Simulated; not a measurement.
# The crystal structure of Ba₃CaTa₂O₉

Ba₃CaTa₂O₉ in the trigonal space group P3̄m1, a = 5.874 Å and c = 7.261 Å. The picture shows the structure after relaxing cell and atoms with PBEsol.

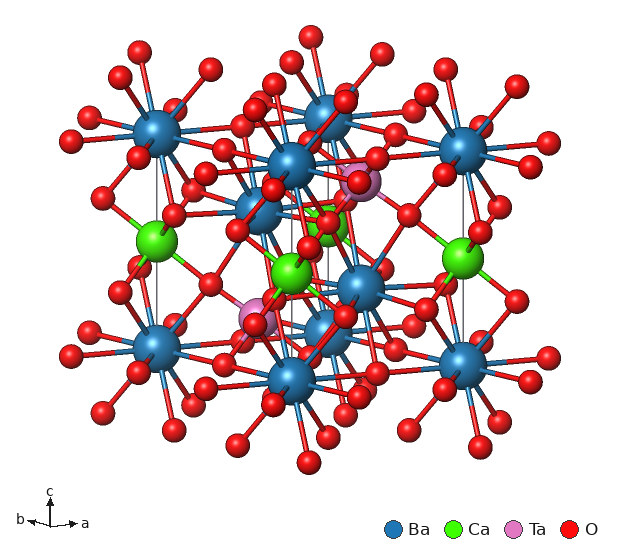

Atoms beyond the cell are drawn where they complete the neighbours of those inside.

**How many O atoms surround each Ba, and how are they arranged?** Twelve O, at the corners of a cuboctahedron, 2.90–3.03 Å away.

**How many O atoms surround each Ca, and how are they arranged?** Six O, at the corners of an octahedron, 2.25 Å away.

**By how many O atoms is Ta surrounded, and in which shape?** Six O, at the corners of a distorted octahedron, three at 1.91 Å and three at 2.09 Å.

Whether Ba₃CaTa₂O₉ takes this structure at room conditions isn't tested here.

The run (cell relaxation, PBEsol, Ba3CaTa2O9, 15 atoms, k-mesh 6×6×4, cutoff 420 eV) took 69 s on 4 threads of Arm Neoverse V2, shared host.
